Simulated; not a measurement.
# MgS: Seebeck coefficient of electrons by LDA and PBE

Niningerite (MgS) in the cubic space group Fm3̄m; a = 5.203 Å. The same cell, computed in Quantum ESPRESSO with LDA and PBE; rigid bands, constant relaxation time.

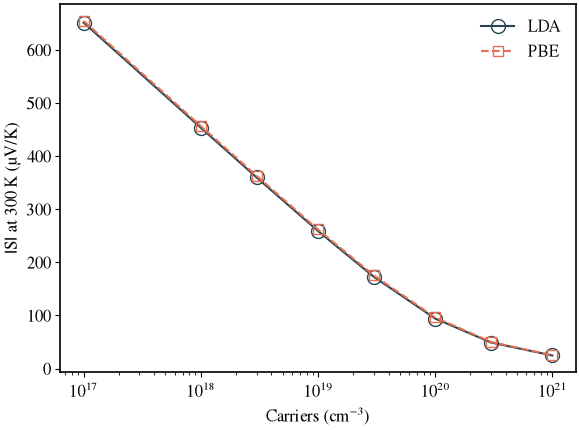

| functional | gap (eV) | |S| at 10²⁰ cm⁻³ (µV/K) |
| --- | --- | --- |
| LDA | 2.56 | 94 |
| PBE | 2.79 | 96 |

The gap ranges from 2.56 to 2.79 eV, but |S| of electrons at 10²⁰ cm⁻³ differs by only 2 µV/K: with one kind of carrier S depends on the shape of its own band edge, not on the gap.

Measured cost of this study's runs, whether or not they are used above (Quantum ESPRESSO's pw.x, MgS, 2 atoms, cutoff 84 Ry), all on 4 MPI ranks of Arm Neoverse V1, shared host:

| run | level | k-mesh | dense mesh | wall time |
| --- | --- | --- | --- | --- |
| SCF | LDA | 8×8×8 | – | 6.3 s |
| states at fixed density | LDA | 18×18×18 | 18×18×18 | 31 s |
| bands at fixed density | LDA | – | – | 23 s |
| SCF | PBE | 8×8×8 | – | 6.8 s |
| states at fixed density | PBE | 18×18×18 | 18×18×18 | 30 s |
| bands at fixed density | PBE | – | – | 24 s |

Each time is that of one step. Some steps read the files of earlier runs, which need not all be listed here.

[This study's Quantum ESPRESSO runs used version 7.5.]
